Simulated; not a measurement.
# V_B in BP (F-43m), charge 0, part 2 of 2

How does the lattice of BP (F-43m) respond to V_B at charge 0, and which states lie at the filling edge? The model is a cell of 54 host atoms with 1 B taken out.

Plane-wave PAW DFT, r2SCAN; relaxation and single points of a defect supercell.

So far: The starting structure; Relaxing the atoms, r2SCAN.

## (2) Relaxing the atoms, r2SCAN (continued)

Level of this step: plane-wave PAW DFT, r2SCAN; relaxation of all atoms of a defect supercell; PAW set soft_1.

Relaxation path:

```
step  energy less that of the first step (eV)  largest force component (eV/Å)
   1                                   0.0000                          1.8576
   2                                  -1.1513                          0.9234
   3                                  -1.4532                          0.0991
   4                                  -1.4494                          0.1693
   5                                  -1.4560                          0.0062
   6                                  -1.4560                          0.0043
   7                                  -1.4560                          0.0027
   8                                  -1.4560                          0.0029
   9                                  -1.4561                          0.0087
  10                                  -1.4561                          0.0197
```

Relaxation step 4 was tried and not accepted.

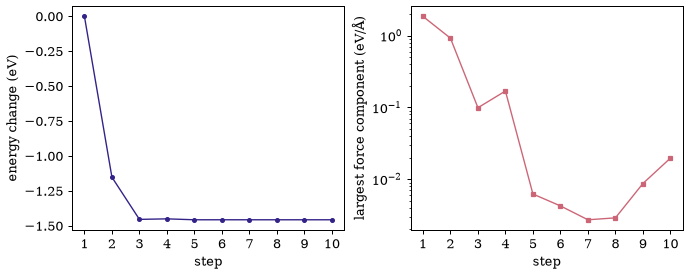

Energy and largest force along the relaxation.

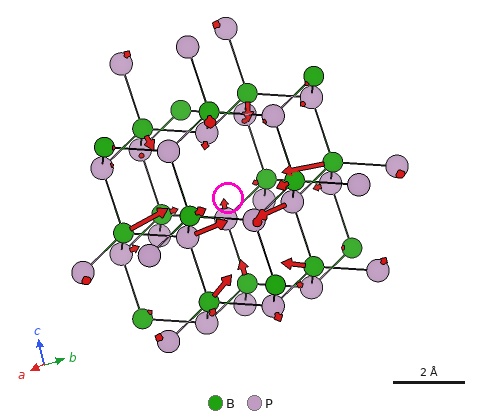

Displacements in the relaxation from the typed sites near the centre, exaggerated, the mean shift taken out; the longest in the cell stands for 0.03 Å. A ring marks the centre wherever it is empty.

The atoms that moved most (Å, from the sites as typed, ahead of the random displacement, the mean shift of all atoms taken out):

```
atom      dx      dy      dz  length
  B5   0.023  -0.022  -0.008   0.032
 B35  -0.022   0.021  -0.008   0.031
 P40   0.024  -0.008   0.012   0.028
 P28  -0.013   0.022   0.011   0.028
  B9   0.016  -0.010  -0.011   0.022
 B50  -0.009   0.013  -0.009   0.018
 B25  -0.012  -0.006   0.007   0.015
 B43  -0.010  -0.009  -0.003   0.014
```

The largest force component ends at 0.0197 eV/Å, within the tolerance of 0.02 eV/Å. The energy fell by 1.46 eV, counted from the randomly displaced start.

The atoms nearest to the centre after the run:

```
atom  distance (Å)
 P40         1.918
 P28         1.920
 P24         1.933
 P22         1.935
  B5         3.126
 B35         3.132
  B9         3.135
 B50         3.141
 B11         3.147
 B43         3.147
 B52         3.148
 B45         3.149
 B25         3.152
 B37         3.152
 B41         3.158
 B29         3.162
```

## (3) Single point

This run also reports how far each state near the gap is spread, and the spin density at the nuclei.

q0_M1.point/input.yaml

```yaml
crystal:
  checkpoint: "../q0_M1.relax.run"
  host: checkpoint
basis:
  ecutwfc: 500
  xc_grid: 2
hamiltonian:
  xc: r2scan
  pseudopotentials: { kind: paw, paw: { folder: soft_1 } }
kpoints:
  mp_grid: { grid: [2, 2, 2], shift: [0.5, 0.5, 0.5] }
magnetization:
  spin_polarized: true
  initial_magnetization: 1
  spin_locking: { lock_magnetization: hard }
scf:
  occupations: { method: fixed }
  max_iter: 80
output:
  forces: true
  eigenvalues: true
  charged_corrections:
    epsilon: 9.31
    static_epsilon: 9.42
    defect_position: [0.666667, 0.333333, 0.666667]
  eigenstates: { localisation: true }
  populations: true
  efg: {}
checkpoint:
  read: "../q0_M1.relax.run"
  write: "../q0_M1.point.run"
  compress: false
  write_wavefunctions: false
  write_every: 100000
```

Command:

```sh
> dft run input.yaml --threads 8 --pin off --max-ram 15073MiB --backend cpu --events-out ev --progress --plain --runs-dir out
```

Numbers of over 12 decimals in the logs are rounded to 6 here.

Output:

```text
[...]
crystal.checkpoint: the structure is that of <dir>, a `relax` run, at its step 10: its result, under r2scan at a charge of 0 e; 53 atoms read, 0 with a starting moment; crystal.structure_sha256 for this input is
[...]
Crystal: 53 atoms, lattice volume = 602.196 Å³
Basis set: ecut = 500 eV, 15353 PW (Γ), exchange–correlation on 144×144×144 points (8 copies of the dense FFT grid, shifted against one another)
Bands: 160, of which v1, the nominal top of the filled ones, is band 107 counted from 1 (106 counted from 0)
Symmetry: 1 space group operations
[...]
k-points: 4 of 8 (time reversal used)
[...]
Stability of the state it starts from, as read at its close in the collinear treatment: not read, because the mixer in use, unlike msr1, does not test its closes by its own steps (another_mixer); its run was given moments
Starting moments: Σ|m| = 1 μB on 53 of 53 sites; this step starts from the density that it was given
[...]
SCF iter   1: F=—  HF=-24589.240922 eV  |F-HF|=—  |Δ(HF+E_count)|=         —  Δρ=3.94e-7 (↑3.94e-7 ↓3.46e-7)  dr2=2.66e-9  dr2_τ=1.04e-11  dr2_m=6.09e-11  M=1.000 μB ∫|m|=1.094 μB  β_m=1.20  ethr=3.95e-12  ⟨swp⟩=3.5  Hψ=3002  notcnv=0
[...]
SCF iter   2: F=-24589.240922 eV  HF=-24589.240922 eV  |F-HF|=1.11e-9  |Δ(HF+E_count)|=   1.10e-9  Δρ=3.17e-7 (↑3.17e-7 ↓2.79e-7)  dr2=1.84e-9  dr2_τ=5.86e-12  dr2_m=3.64e-11  M=1.000 μB ∫|m|=1.094 μB  ethr=1.25e-12  ⟨swp⟩=2.1  Hψ=2036  notcnv=0
SCF 1 converged in 2 iterations: F = -24589.240922 eV  dr2 = 1.84e-9
[...]
this state was not tested for a lower state beside it, because the mixer in use, unlike msr1, does not test its closes by its own steps (another_mixer; see scf.mixing.algorithm and scf.lower_state_search)
SCF converged after 2 iterations
Magnetization: 1.0000 μB (107.0000 up, 106.0000 down)
Absolute magnetization: 1.0966 μB (∫|ρ↑−ρ↓|, with the PAW one-centre terms)
[...]
Per-site moments (μB) at R_I (Å): [(-6.186148756272089e-5, 0.797510), (0.00776862, 0.796007), (-0.000401467, 0.797785), [... 50 left out ...]
Free energy (F): -24589.240922 eV
[...]
Internal energy: -24589.240922 eV  (E = F + TS)
E sigma→0 (E₀):  -24589.240922 eV
Fermi energy:    10.264939 (↑ 10.271641, ↓ 10.102635) eV
[...]
--- Forces (eV/Å), atoms counted from 1 ---
  atom   1  B     -0.00014622     0.00030097    -0.00091193
  atom   2  P      0.00158532     0.00115926     0.00074810
  [... 2 atoms left out ...]
  atom   5  B     -0.00046835    -0.00111521     0.00691898
  [... 3 atoms left out ...]
  atom   9  B     -0.00007012    -0.00033582    -0.00131320
  [... 1 atom left out ...]
  atom  11  B      0.00051910    -0.00121013    -0.00153356
  [... 10 atoms left out ...]
  atom  22  P      0.00219442     0.00633780     0.00470142
  [... 1 atom left out ...]
  atom  24  P     -0.00099308    -0.00737889     0.00475256
  [... 3 atoms left out ...]
  atom  28  P      0.01969945    -0.00565142    -0.00491289
  [... 6 atoms left out ...]
  atom  35  B     -0.00493158     0.00244098     0.00716130
  [... 4 atoms left out ...]
  atom  40  P     -0.00836854     0.00839836    -0.00476866
  [... 2 atoms left out ...]
  atom  43  B     -0.00032912     0.00235451     0.00085055
  [... 6 atoms left out ...]
  atom  50  B     -0.00702085     0.00367979    -0.00313501
  [... 3 atoms left out ...]
  max |Σ_I F_I| component: 3.18e-3 eV/Å
--- PAW observables at the nuclei: V_zz in 10²¹ V/m², potentials from the cell's mean, atoms counted from 1 ---
  [... 8 lines on atoms farther from the defect left out ...]
  atom   5  B  V_zz =    +0.469371   η = 0.0461   by run symmetry: allowed
            electrostatic potential = -326.368687 V   contact ρ = 485.219152 e/Å³   contact ρ_s (e/Å³): all electrons -0.001987, valence -0.001666
  [... 6 lines on atoms farther from the defect left out ...]
  atom   9  B  V_zz =    +0.363823   η = 0.1076   by run symmetry: allowed
[...]
atom  11  B  V_zz =    +0.192208   η = 0.5098   by run symmetry: allowed
[...]
atom  22  P  V_zz =    -0.902542   η = 0.0152   by run symmetry: allowed
[...]
atom  24  P  V_zz =    +1.950520   η = 0.3845   by run symmetry: allowed
[...]
atom  28  P  V_zz =    +3.450610   η = 0.2322   by run symmetry: allowed
[...]
atom  35  B  V_zz =    +0.464021   η = 0.0434   by run symmetry: allowed
[...]
atom  40  P  V_zz =    +3.771543   η = 0.2297   by run symmetry: allowed
[...]
atom  43  B  V_zz =    +0.168522   η = 0.6928   by run symmetry: allowed
[...]
atom  50  B  V_zz =    +0.331639   η = 0.1468   by run symmetry: allowed
[...]
--- Band table (eV; the first three rows and the last of 8) ---
[...]
[... further k-points left out ...]
--- Löwdin populations: 53 sites ---
  site symbol       q [e]    m [muB]
     0      B      3.6712    -0.0001
     1      P      4.2500     0.0146
  [... 2 atoms left out ...]
     4      B      3.6478    -0.0002
  [... 3 atoms left out ...]
     8      B      3.6555     0.0109
  [... 1 atom left out ...]
    10      B      3.6675     0.0214
  [... 10 atoms left out ...]
    21      P      4.5518     0.3897
  [... 1 atom left out ...]
    23      P      4.5075     0.2056
  [... 3 atoms left out ...]
    27      P      4.4853     0.0781
  [... 6 atoms left out ...]
    34      B      3.6474    -0.0025
  [... 4 atoms left out ...]
    39      P      4.4786     0.0409
  [... 2 atoms left out ...]
    42      B      3.6652     0.0206
  [... 6 atoms left out ...]
    49      B      3.6569     0.0116
  [... 3 atoms left out ...]
  spilling = 0.008646 (of n_electrons = 213.000000)
```

It took 24 s on 8 threads of Intel Xeon Platinum 8375C at 2.90GHz (Ice Lake), shared host; peak memory 4.4 GiB.

From eigenstates.tsv, first k-point; energies on the run's zero. The participation number counts the atoms that a state is spread over, of 53; bands count from 0.

```
spin  band  energy (eV)  occupation  participation  largest share on  share
down   100        8.344        1.00           44.0               P22   0.03
down   101        8.346        1.00           44.2               P22   0.04
down   102        8.425        1.00           44.7               P47   0.03
down   103        9.081        1.00           41.7               P40   0.05
down   104        9.093        1.00           42.4               P24   0.05
down   105       10.103        1.00            6.4               P22   0.37
down   106       10.480        0.00            9.6               P40   0.22
down   107       10.556        0.00            8.4               P24   0.31
down   108       11.564        0.00           51.6               P24   0.03
down   109       11.566        0.00           51.4               P44   0.03
down   110       11.599        0.00           50.8               P14   0.03
  up   101        8.325        1.00           44.1               P30   0.03
  up   102        8.372        1.00           42.1               P22   0.04
  up   103        9.035        1.00           40.0               P24   0.06
  up   104        9.056        1.00           40.9               P40   0.05
  up   105        9.547        1.00            7.7               P22   0.33
  up   106       10.272        1.00           10.4               P24   0.26
  up   107       10.391        0.00            9.9               P40   0.23
  up   108       11.539        0.00           51.8               P12   0.02
  up   109       11.550        0.00           51.7               P44   0.03
  up   110       11.572        0.00           51.2               P14   0.03
  up   111       11.869        0.00           48.6               P46   0.03
```

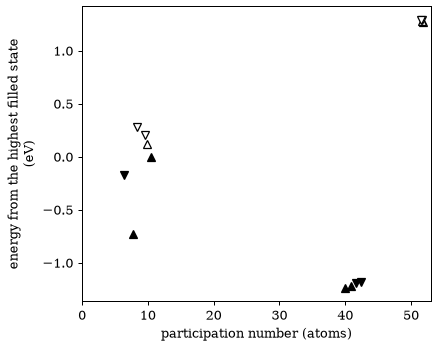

States next to the filling edge at the first k-point: energy against spread. Filled marks are occupied, open marks empty; triangles up and down are the spins.

Valence electrons by atom (Löwdin), nearest atoms first, with the excess over far atoms of the same element, which can also hold differences between inequivalent host sites (the log counts sites from 0):

```
atom  distance from the centre (Å)  electrons  excess
 P40                          1.92      4.479   0.226
 P28                          1.92      4.485   0.233
 P24                          1.93      4.507   0.255
 P22                          1.94      4.552   0.299
  B5                          3.13      3.648  -0.024
 B35                          3.13      3.647  -0.024
  B9                          3.13      3.656  -0.016
 B50                          3.14      3.657  -0.015
```

The largest moments in the atoms' spheres: P22 0.13, P24 0.07, P28 0.03, P20 0.02, P40 0.02, B43 0.02 μB.

Isotropic hyperfine couplings from the contact spin densities (Fermi contact term with core polarisation, no dipolar part), the largest:

```
atom  isotope  distance from the centre (Å)  contact spin density (e/Å³)  A (MHz)
 P22      31P                          1.94                         2.04    546.1
 P24      31P                          1.93                         1.17    315.3
 P28      31P                          1.92                        0.443    119.0
 P40      31P                          1.92                        0.229     61.6
 P20      31P                          4.87                        0.190     50.9
 P34      31P                          4.87                        0.147     39.5
  P4      31P                          4.87                        0.134     35.8
 P32      31P                          4.87                       0.0555     14.9
  P2      31P                          4.87                       0.0498     13.4
 P10      31P                          3.70                       0.0406     10.9
```

From the caveats of place-levels on the r2SCAN run of this state at a 2×2×2 shifted mesh, each cut to its opening words:

- charge 0 (1 μB): its alignment with the host at atomic sites is doubtful: the mean over the far sites moves by -0.0592 eV from their farther parts to their nearer, more than [...]
- charge 0 (1 μB): filled levels lie above empty ones at the fixed electron count
- charge 0 (1 μB): flagged: stability check not made

## (4) What came out

```json
{
 "charge": "0",
 "total moment": "1.00 μB, locked in the input",
 "energy gained in the first finished relaxation of this state as set up": "1.46 eV, from the randomly displaced start",
 "largest displacement from the ideal sites": "0.03 Å",
 "atoms nearest to the centre": "P 1.92, P 1.92, P 1.93, P 1.94, B 3.13, B 3.13, B 3.13, B 3.14, B 3.15, B 3.15, B 3.15, B 3.15, B 3.15, B 3.15 Å",
 "states at the filling edge": "highest filled above lowest empty"
}
```

**Reading.** At charge 0 the cell relaxes by 1.46 eV from its start (a figure that depends in part on that start) in its first finished relaxation; after the last one (r2SCAN) atoms stand up to 0.03 Å from the ideal sites. place-levels (r2SCAN) holds charge 0 at 1 μB (lowest) and 3 μB (0.37 eV over the lowest), and puts (+1/0) at 0.21 eV and (0/−1) at 0.69 eV above the valence top, with a gap of 1.34 eV. The energy fell by 1.456 eV from the randomly displaced start; against the sites as typed, B5 ends farthest off, by 0.03 Å, once the mean shift is taken out. Under r2SCAN at a 2×2×2 shifted mesh, the highest filled level lies above the lowest empty one, over k-points or spin channels, which fixed occupations don't describe. Limits: r2SCAN makes the gap too small and tends to spread out bound carriers.

[Logs are printed without paths, hosts, clocks, repeated set-up lines and the standing remarks that a program may print on its own settings, such as how far it seeks lower states.]

[Hosts, paths, dates, database ids (printed as entryN), source tags and the programs' standing remarks are cut or masked in the printed files.]

[A defect's name tells the site on which it was built; relaxed atoms can leave that site.]

[For some hosts the program warned that the k-mesh of the response run may be too coarse for force constants and the static dielectric constant; such warnings are not shown here.]
